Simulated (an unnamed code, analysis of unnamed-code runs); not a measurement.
## The substitutional impurity Zn_Al in AlN (P6_3mc) at charge −1

How does the lattice of AlN (P6_3mc) respond to Zn_Al at charge −1, and which states lie at the filling edge? The model is a cell of 72 host atoms with 1 Al taken out and 1 Zn put in.

Main program and level: unnamed code; plane-wave PAW DFT, PBE; relaxation and single points of a defect supercell at fixed charge in a uniform background.

## Step 1: The structure

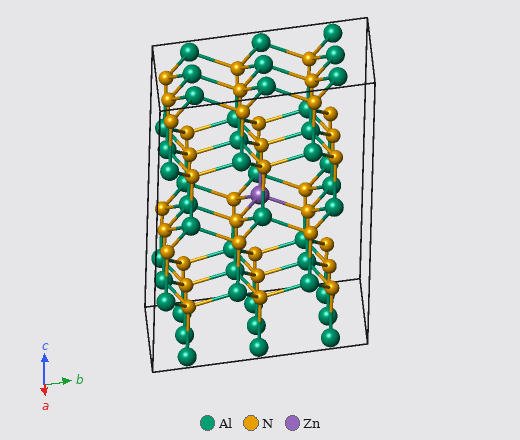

The starting structure, seen slightly off an axis (aluminium teal, nitrogen orange, zinc purple). Some periodic images of atoms are drawn too.

The cell holds 72 atoms: 35 Al, 36 N and 1 Zn. Its edges and angles: a = 9.389 Å, b = 9.389 Å, c = 10.035 Å, α = 90.0°, β = 90.0°, γ = 120.0°. It derives from AlN (space group P6_3mc). Nearest the centre at fractional (0.444, 0.556, 0.500): Zn34 at 0.00 Å, N11 at 1.90 Å, N43 at 1.90 Å, N35 at 1.90 Å, N40 at 1.91 Å, Al9 at 3.09 Å, Al13 at 3.09 Å, Al41 at 3.09 Å. The cell carries charge −1.

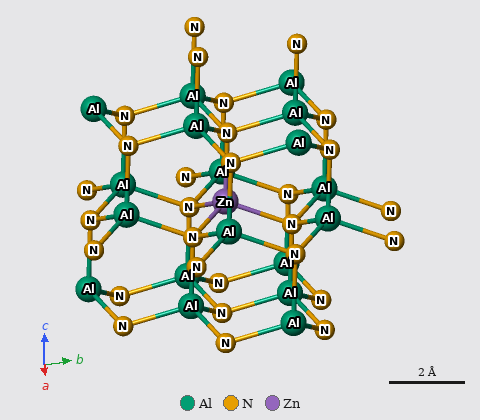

The atoms within 5 Å of the centre.

Coordinates:

```xyz
72
Lattice="9.3893 0.0000 0.0000 -4.6946 8.1313 0.0000 0.0000 0.0000 10.0348" Properties=species:S:1:pos:R:3 pbc="T T T"
Al    1.5649    0.9035    2.5049
Al    0.0000    1.8070    5.0136
N     1.5649    0.9035    4.4192
N     0.0000    1.8070    1.9104
Al    1.5649    0.9035    7.5223
Al    0.0000    1.8070   10.0310
N     1.5649    0.9035    9.4366
N     0.0000    1.8070    6.9279
Al    0.0000    3.6139    2.5049
Al   -1.5649    4.5174    5.0136
N     0.0000    3.6139    4.4192
N    -1.5649    4.5174    1.9104
Al    0.0000    3.6139    7.5223
Al   -1.5649    4.5174   10.0310
N     0.0000    3.6139    9.4366
N    -1.5649    4.5174    6.9279
Al   -1.5649    6.3244    2.5049
Al   -3.1298    7.2279    5.0136
N    -1.5649    6.3244    4.4192
N    -3.1298    7.2279    1.9104
Al   -1.5649    6.3244    7.5223
Al   -3.1298    7.2279   10.0310
N    -1.5649    6.3244    9.4366
N    -3.1298    7.2279    6.9279
Al    4.6946    0.9035    2.5049
Al    3.1298    1.8070    5.0136
N     4.6946    0.9035    4.4192
N     3.1298    1.8070    1.9104
Al    4.6946    0.9035    7.5223
Al    3.1298    1.8070   10.0310
N     4.6946    0.9035    9.4366
N     3.1298    1.8070    6.9279
Al    3.1298    3.6139    2.5049
Zn    1.5649    4.5174    5.0136
N     3.1298    3.6139    4.4192
N     1.5649    4.5174    1.9104
Al    3.1298    3.6139    7.5223
Al    1.5649    4.5174   10.0310
N     3.1298    3.6139    9.4366
N     1.5649    4.5174    6.9279
Al    1.5649    6.3244    2.5049
Al    0.0000    7.2279    5.0136
N     1.5649    6.3244    4.4192
N     0.0000    7.2279    1.9104
Al    1.5649    6.3244    7.5223
Al    0.0000    7.2279   10.0310
N     1.5649    6.3244    9.4366
N     0.0000    7.2279    6.9279
Al    7.8244    0.9035    2.5049
Al    6.2595    1.8070    5.0136
N     7.8244    0.9035    4.4192
N     6.2595    1.8070    1.9104
Al    7.8244    0.9035    7.5223
Al    6.2595    1.8070   10.0310
N     7.8244    0.9035    9.4366
N     6.2595    1.8070    6.9279
Al    6.2595    3.6139    2.5049
Al    4.6946    4.5174    5.0136
N     6.2595    3.6139    4.4192
N     4.6946    4.5174    1.9104
Al    6.2595    3.6139    7.5223
Al    4.6946    4.5174   10.0310
N     6.2595    3.6139    9.4366
N     4.6946    4.5174    6.9279
Al    4.6946    6.3244    2.5049
Al    3.1298    7.2279    5.0136
N     4.6946    6.3244    4.4192
N     3.1298    7.2279    1.9104
Al    4.6946    6.3244    7.5223
Al    3.1298    7.2279   10.0310
N     4.6946    6.3244    9.4366
N     3.1298    7.2279    6.9279
```

Known beforehand: the electronic dielectric constant, (4.49, 4.49, 4.72), and the static one, (8.15, 8.15, 9.65), computed on the host (DFPT, PBEsol, on the r2SCAN cell), and a cell off the functional's own equilibrium shifts the ionic part.

The cell's shortest repeat is 9.4 Å.

## Step 2: Relaxation, PBE

Each atom starts 0.05 Å or so off its site in a random direction: a symmetric start keeps its symmetry, and would miss off-centre moves and Jahn–Teller distortions. Forces are taken at the zone centre alone. The cell holds 1 electron more than the neutral one, with a uniform background that keeps it neutral on the whole.

qm1.relax_smeared/input.yaml

```yaml
crystal:
  lattice:
    - [3.12975696, 3.0e-08, 0.0]
    - [-1.5648785, 2.71044902, 0.0]
    - [0.0, 0.0, 5.0174033]
  atoms:
    - { symbol: Al, position: [0.66666667, 0.33333333, 0.49923537] }
    - { symbol: Al, position: [0.33333333, 0.66666667, 0.99923537] }
    - { symbol: "N", position: [0.66666667, 0.33333333, 0.88076463] }
    - { symbol: "N", position: [0.33333333, 0.66666667, 0.38076463] }
  supercell: [3, 3, 2]
  defects: [{ substitution: { at: 33, symbol: Zn } }]
total_charge: -1
basis:
  ecutwfc: 420
  xc_grid: 2
hamiltonian:
  xc: pbe
  pseudopotentials: { kind: paw, paw: { folder: soft_1 } }
kpoints:
  mp_grid: { grid: [1, 1, 1] }
scf:
  occupations: { method: fermi_dirac, width: 0.01 }
  max_iter: 80
output:
  forces: true
  charged_corrections: { epsilon: [4.49, 4.49, 4.72], static_epsilon: [8.15, 8.15, 9.65] }
relax:
  f_tol: 0.01
  max_steps: 80
  random_displacement: { amplitude: 0.05, seed: 8897 }
checkpoint:
  write: "../qm1.relax_smeared.run"
  compress: false
  write_wavefunctions: true
  write_every: 100000
```

On the command line:

```
$ dft run input.yaml --threads 4 --pin off --max-ram 7536MiB --backend cpu --events-out ev --progress --plain --runs-dir out
```

Numbers of over 12 decimals in the logs are rounded to 6 here.

What it wrote:

```text
[... repeated set-up lines and file paths are left out, and long positions are rounded to six places ...]
Engine: dft, aarch64-unknown-linux-gnu
Pseudopotentials: kind: paw
Pseudopotential: Al, paw, valence charge 3, recommended cutoff 420 eV (normal), soft_1/Al.paw
Pseudopotential: N, paw, valence charge 5, recommended cutoff 420 eV (normal), soft_1/N.paw
Pseudopotential: Zn, paw, valence charge 12, recommended cutoff 420 eV (normal), soft_1/Zn.paw
Functional definition: PBE
  parameter kappa = 0.804
  parameter beta = 0.066725
  exchange = pbe_x(kappa = kappa, mu = beta*pi^2/3)
  correlation = pbe_c(beta = beta)
Crystal: 72 atoms, lattice volume = 766.132 Å³
Basis set: ecut = 420 eV, 14913 PW (Γ), exchange–correlation on 128×128×144 points (8 copies of the dense FFT grid, shifted against one another)
Bands: 221, of which v1, the nominal top of the filled ones, is band 149 counted from 1 (148 counted from 0)
Symmetry: 1 space group operations
k-points: 1
Non-local potential: Al, projectors of the file, l = 0: 2, l = 1: 2, l = 2: 1
Non-local potential: N, projectors of the file, l = 0: 2, l = 1: 2, l = 2: 1
Non-local potential: Zn, projectors of the file, l = 0: 2, l = 1: 2, l = 2: 3, l = 3: 1
PAW form: soft (Blöchl's): semilocal exchange-correlation on the pseudo side does not see the compensation charge
PAW one-centre angular grid: Al, 110 points (default); XC on 64 Gauss nodes
PAW one-centre angular grid: N, 110 points (default); XC on 64 Gauss nodes
PAW one-centre angular grid: Zn, 590 points (default); XC on 64 Gauss nodes
Initial density: superposition of atomic densities (chi_scale 0.1, normalization cell, long waves kept (reshape's long-wave potential 0.27 eV rms))
Initial wavefunctions: pseudopotential atomic-orbital guess
Functional: x = pbe(κ = 0.804, μ = 0.219515), c = pbe(β = 0.066725)
SCF iter   1: F=—  HF=-36086.918234 eV  |F-HF|=—  |Δ(HF+E_count)|=         —  Δρ=1.34e-1  dr2=1.71e2  ethr=3.10e-3  ⟨swp⟩=6.0  Hψ=971  notcnv=0  defer=20
preconditioner: auto → Resta (q_TF=auto, 2.331 Å⁻¹)  ε∞=3.7  [insulator: Δε(μ)=4.922 eV  Ē_g=14.027 eV  σ=0.010 eV  W_gap=1.00  n_scr=162 (ndim 8)  ℏωp=23.2 eV  f_vac=0.000  D(μ)=0.00/eV (n_scr^D=0)  ε∞_Penn≈3.7]
SCF iter   2: F=—  HF=-36038.585435 eV  |F-HF|=—  |Δ(HF+E_count)|=    4.83e1  Δρ=4.57e-2  dr2=9.80e0  ethr=3.10e-3  ⟨swp⟩=3.0  Hψ=469  notcnv=0  defer=67
SCF iter   3: F=—  HF=-36036.958594 eV  |F-HF|=—  |Δ(HF+E_count)|=    1.63e0  Δρ=2.40e-2  dr2=2.87e0  ethr=3.10e-3  ⟨swp⟩=2.0  Hψ=257  notcnv=0  defer=67
SCF iter   4: F=—  HF=-36037.013183 eV  |F-HF|=—  |Δ(HF+E_count)|=   5.46e-2  Δρ=1.30e-2  dr2=6.96e-1  ethr=9.62e-4  ⟨swp⟩=3.0  Hψ=237  notcnv=0  defer=67
SCF iter   5: F=—  HF=-36036.748906 eV  |F-HF|=—  |Δ(HF+E_count)|=   2.64e-1  Δρ=1.86e-3  dr2=1.90e-2  ethr=2.33e-4  ⟨swp⟩=2.0  Hψ=370  notcnv=0  defer=67
SCF iter   6: F=—  HF=-36036.764778 eV  |F-HF|=—  |Δ(HF+E_count)|=   1.59e-2  Δρ=5.73e-4  dr2=2.34e-3  ethr=6.39e-6  ⟨swp⟩=4.0  Hψ=311  notcnv=0  defer=67
SCF iter   7: F=—  HF=-36036.765621 eV  |F-HF|=—  |Δ(HF+E_count)|=   8.43e-4  Δρ=3.09e-4  dr2=6.72e-4  ethr=7.85e-7  ⟨swp⟩=2.0  Hψ=343  notcnv=0  defer=67
SCF iter   8: F=—  HF=-36036.765623 eV  |F-HF|=—  |Δ(HF+E_count)|=   2.06e-6  Δρ=9.33e-5  dr2=5.43e-5  ethr=2.26e-7  ⟨swp⟩=2.0  Hψ=270  notcnv=0  defer=67
SCF iter   9: F=—  HF=-36036.765640 eV  |F-HF|=—  |Δ(HF+E_count)|=   1.70e-5  Δρ=3.52e-5  dr2=9.30e-6  ethr=1.82e-8  ⟨swp⟩=2.0  Hψ=293  notcnv=0  defer=67
SCF iter  10: F=-36036.765637 eV  HF=-36036.765638 eV  |F-HF|=8.82e-7  |Δ(HF+E_count)|=   1.54e-6  Δρ=1.40e-5  dr2=1.38e-6  ethr=8.39e-10  ⟨swp⟩=5.0  Hψ=638  notcnv=0
SCF 1 converged in 10 iterations: F = -36036.765637 eV  dr2 = 1.38e-6
  greatest PAW one-centre occupation: 0.985 electrons in one spin orbital (limit 2), on the Zn atom at site 33 (counted from 0), in its partial waves of l = 2
relax step   1: F+E_penalty+E_count = -36036.76563725 eV  Δ(F+E_penalty+E_count) = +0.000e0 eV  max|allowed force component| = 3.514e0 eV/Å  Δτ_max = 0.0000 Å  (10 SCF iters, dr2 threshold 2.50e-6 eV, accepted)
[... the SCF cycles and remarks between the steps are left out from here to the last step ...]
relax step   2: F+E_penalty+E_count = -36038.84097679 eV  Δ(F+E_penalty+E_count) = -2.075e0 eV  max|allowed force component| = 1.745e0 eV/Å  Δτ_max = 0.0807 Å  (7 SCF iters, dr2 threshold 1.00e-4 eV, accepted)
relax step   3: F+E_penalty+E_count = -36039.73834511 eV  Δ(F+E_penalty+E_count) = -8.974e-1 eV  max|allowed force component| = 1.392e-1 eV/Å  Δτ_max = 0.1188 Å  (7 SCF iters, dr2 threshold 1.00e-4 eV, accepted)
relax step   4: F+E_penalty+E_count = -36039.74644531 eV  Δ(F+E_penalty+E_count) = -8.100e-3 eV  max|allowed force component| = 3.942e-2 eV/Å  Δτ_max = 0.0107 Å  (6 SCF iters, dr2 threshold 1.21e-6 eV, accepted)
SCF iter   1: F=—  HF=-36039.747001 eV  |F-HF|=—  |Δ(HF+E_count)|=         —  Δρ=1.14e-4  dr2=1.29e-4  ethr=4.86e-7  ⟨swp⟩=4.0  Hψ=516  notcnv=0  defer=65
SCF iter   2: F=—  HF=-36039.746978 eV  |F-HF|=—  |Δ(HF+E_count)|=   2.36e-5  Δρ=5.27e-5  dr2=3.15e-5  ethr=4.33e-8  ⟨swp⟩=3.0  Hψ=371  notcnv=0  defer=65
SCF iter   3: F=—  HF=-36039.746771 eV  |F-HF|=—  |Δ(HF+E_count)|=   2.06e-4  Δρ=2.56e-5  dr2=4.37e-6  ethr=1.06e-8  ⟨swp⟩=2.0  Hψ=272  notcnv=0  defer=65
SCF iter   4: F=—  HF=-36039.746770 eV  |F-HF|=—  |Δ(HF+E_count)|=   8.55e-7  Δρ=8.77e-6  dr2=5.01e-7  ethr=1.47e-9  ⟨swp⟩=2.0  Hψ=287  notcnv=0  defer=65
SCF iter   5: F=—  HF=-36039.746770 eV  |F-HF|=—  |Δ(HF+E_count)|=   1.88e-8  Δρ=6.61e-6  dr2=1.92e-7  ethr=3.36e-11  ⟨swp⟩=4.0  Hψ=636  notcnv=0
SCF iter   6: F=-36039.746770 eV  HF=-36039.746770 eV  |F-HF|=8.59e-10  |Δ(HF+E_count)|=   8.61e-8  Δρ=9.45e-7  dr2=5.03e-9  ethr=3.36e-11  ⟨swp⟩=4.0  Hψ=633  notcnv=0
SCF 5 converged in 6 iterations: F = -36039.746770 eV  dr2 = 5.03e-9
relax step   5: F+E_penalty+E_count = -36039.74677011 eV  Δ(F+E_penalty+E_count) = -3.248e-4 eV  max|allowed force component| = 1.474e-3 eV/Å  Δτ_max = 0.0017 Å  (6 SCF iters, accepted)
NSCF: frozen V_eff on 1 k-points
the band table was solved once a step of the walk had ended and its energy, with any forces and stress, was formed, with the checks that follow a solve (1143 applications of the Hamiltonian). They found nothing against the state; [...]
SCF converged after 6 iterations
Free energy (F): -36039.746770 eV
Harris-Foulkes:  -36039.746770 eV  (|F-HF|=8.59e-10)
Internal energy: -36039.746770 eV  (E = F + TS)
E sigma→0 (E₀):  -36039.746770 eV
Fermi energy:    9.229998 eV
--- Per-component energies (eV) ---
  E_band       = 564.735632
  E_kinetic    = 5768.137753
  E_local      = -10123.317476  (includes V_loc(G=0)·N_el)
  E_nonlocal   = 2410.085541
  E_hartree    = 3835.515814
  E_xc         = -3609.278838
  E_vxc        = -3877.074096  (∫ρ·V_xc dr)
  E_paw        = -22951.168835  (= ΣΔE_a)
  E_vpaw       = -1284.158787  (= ΣTr[D̂ρ^β])
  E_aug_tail   = 0.031001  (compensation charges beyond the density's cutoff)
  E_ewald      = -11369.751729
  E_smearing   = -0.000000  (= −TS)
  E_closure    = 0.000000  (closes the sum)
  E_deformation_potential = -16.835477  (in the stress; not in F)
  Σ components = -36039.746770   (vs F -36039.746770, Δ=0.00e0)
--- Forces (eV/Å), atoms counted from 1 ---
  atom   1  Al    -0.00012072     0.00011291    -0.00139720
  atom   2  Al     0.00035667     0.00076093     0.00090978
  [... 6 atoms left out ...]
  atom   9  Al    -0.00024467    -0.00012175    -0.00068430
  [... 1 atom left out ...]
  atom  11  N     -0.00046657    -0.00057421    -0.00030187
  [... 1 atom left out ...]
  atom  13  Al     0.00045406     0.00012075     0.00025725
  [... 19 atoms left out ...]
  atom  33  Al     0.00010473     0.00004187    -0.00058274
  atom  34  Zn    -0.00024630    -0.00002557     0.00116605
  atom  35  N      0.00053600    -0.00024760    -0.00003860
  [... 4 atoms left out ...]
  atom  40  N      0.00026470     0.00012132     0.00065474
  atom  41  Al    -0.00000503     0.00007986    -0.00064652
  [... 1 atom left out ...]
  atom  43  N     -0.00003182     0.00065497     0.00000617
  [... 1 atom left out ...]
  atom  45  Al     0.00003851    -0.00052745     0.00029810
  [... 27 atoms left out ...]
  max |Σ_I F_I| component: 1.25e-4 eV/Å
--- Charged-cell corrections in eV (Makov–Payne, q = -1.000 e, ε = [8.150, 8.150, 9.650]) ---
  F (periodic)     = -36039.746770  (uncorrected; the corrections below are reported, never added to it)
  E_corr1          = +0.260789  (monopole, q²α_M/2ε̄L, of the cell on which ε is isotropic)
  F Makov-Payne    = -36039.485981  (F + E_corr1; no measured alignment; for a localised charge, not one spread in a band: unchecked)
  no potential alignment in this run, which stands beside a crystal: run the host's input off dft write-host-input, and read the two finished runs by dft place-levels (neither reads a slab, a wire or a sheet, whose cell leaves a vacuum)
--- Band table (eV) ---
  k-point 0: bands = ["-8.0495", "-7.1970", "-7.1609", "-6.8969", [... 213 left out ...] "17.2977", "17.3057", "17.5348", "18.0086"]
--- Relaxed structure (5 steps of the walk, 5 accepted, 0 SCFs on fresh bases) ---
  F+E_penalty+E_count = -36039.74677011 eV   max|allowed force component| = 1.474e-3 eV/Å
  atoms:
    - { symbol: Al, position: [0.221755, 0.111318, 0.249743] }
    - { symbol: Al, position: [0.110754, 0.223645, 0.498795] }
    [... 6 atoms left out ...]
    - { symbol: Al, position: [0.221491, 0.444400, 0.249857] }
    [... 1 atom left out ...]
    - { symbol: N, position: [0.208163, 0.437737, 0.436195] }
    [... 1 atom left out ...]
    - { symbol: Al, position: [0.222074, 0.444691, 0.750832] }
    [... 19 atoms left out ...]
    - { symbol: Al, position: [0.555100, 0.444398, 0.249856] }
    - { symbol: Zn, position: [0.443902, 0.555602, 0.502445] }
    - { symbol: N, position: [0.561767, 0.437732, 0.436194] }
    [... 4 atoms left out ...]
    - { symbol: N, position: [0.443896, 0.555601, 0.707344] }
    - { symbol: Al, position: [0.555099, 0.778009, 0.249857] }
    [... 1 atom left out ...]
    - { symbol: N, position: [0.561764, 0.791338, 0.436193] }
    [... 1 atom left out ...]
    - { symbol: Al, position: [0.554806, 0.777425, 0.750831] }
    [... 27 atoms left out ...]
```

The job ended after 23 s (4 threads of Arm Neoverse V2, shared host; peak memory 0.88 GiB; 68 s of CPU time).

Relaxation path:

| step | energy less that of the first step (eV) | largest force component (eV/Å) |
| --- | --- | --- |
| 1 | 0.0000 | 3.5137 |
| 2 | -2.0753 | 1.7453 |
| 3 | -2.9727 | 0.1392 |
| 4 | -2.9808 | 0.0394 |
| 5 | -2.9811 | 0.0015 |

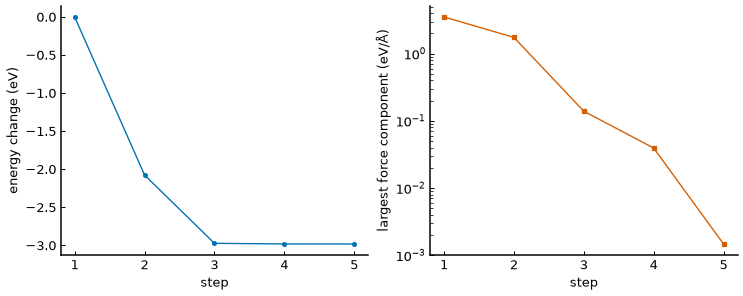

Energy and largest force along the relaxation.

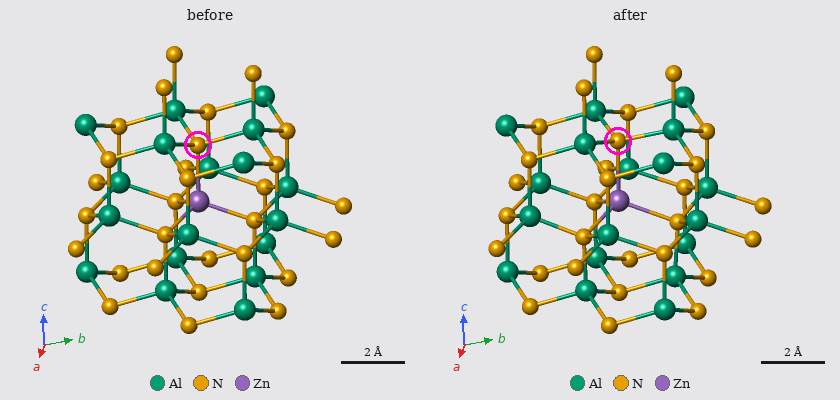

Before and after: the atoms that start within 5 Å of the centre. N40, which moves most, is ringed if it is among them.

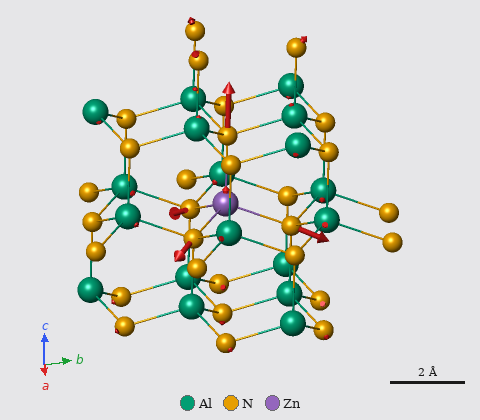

Displacements in the relaxation from the typed sites near the centre, exaggerated, the mean shift taken out; the longest in the cell stands for 0.17 Å.

The atoms that moved most (Å, from the sites as typed, ahead of the random displacement, the mean shift of all atoms taken out):

| atom | dx | dy | dz | length |
| --- | --- | --- | --- | --- |
| N40 | 0.000 | 0.000 | 0.169 | 0.169 |
| N35 | 0.095 | -0.055 | -0.044 | 0.118 |
| N43 | 0.000 | 0.110 | -0.044 | 0.118 |
| N11 | -0.095 | -0.055 | -0.044 | 0.118 |
| N39 | 0.016 | -0.009 | 0.021 | 0.028 |
| N47 | 0.000 | 0.018 | 0.021 | 0.028 |
| N15 | -0.016 | -0.009 | 0.021 | 0.028 |
| Zn34 | 0.000 | 0.000 | 0.027 | 0.027 |

The largest force component ends at 0.0015 eV/Å, within the tolerance of 0.01 eV/Å. The energy fell by 2.98 eV, counted from the randomly displaced start.

Neighbours of Zn34 at the end:

| atom | distance (Å) |
| --- | --- |
| N35 | 2.029 |
| N43 | 2.029 |
| N11 | 2.029 |
| N40 | 2.056 |
| Al37 | 3.077 |
| Al45 | 3.077 |
| Al13 | 3.077 |
| Al33 | 3.114 |
| Al41 | 3.114 |
| Al9 | 3.114 |
| Al66 | 3.123 |
| Al58 | 3.123 |
| Al26 | 3.123 |
| Al2 | 3.123 |
| Al42 | 3.123 |
| Al10 | 3.123 |

(Continued in part 2 of 2.)

[Logs are printed without paths, hosts, clocks, repeated set-up lines and the standing remarks that a program may print on its own settings, such as how far it seeks lower states.]

[Hosts, paths, dates, database ids (printed as entryN), source tags and the programs' standing remarks are cut or masked in the printed files.]

[A defect's name tells the site on which it was built; relaxed atoms can leave that site.]

[For some hosts the program warned that the k-mesh of the response run may be too coarse for force constants and the static dielectric constant; such warnings are not shown here.]
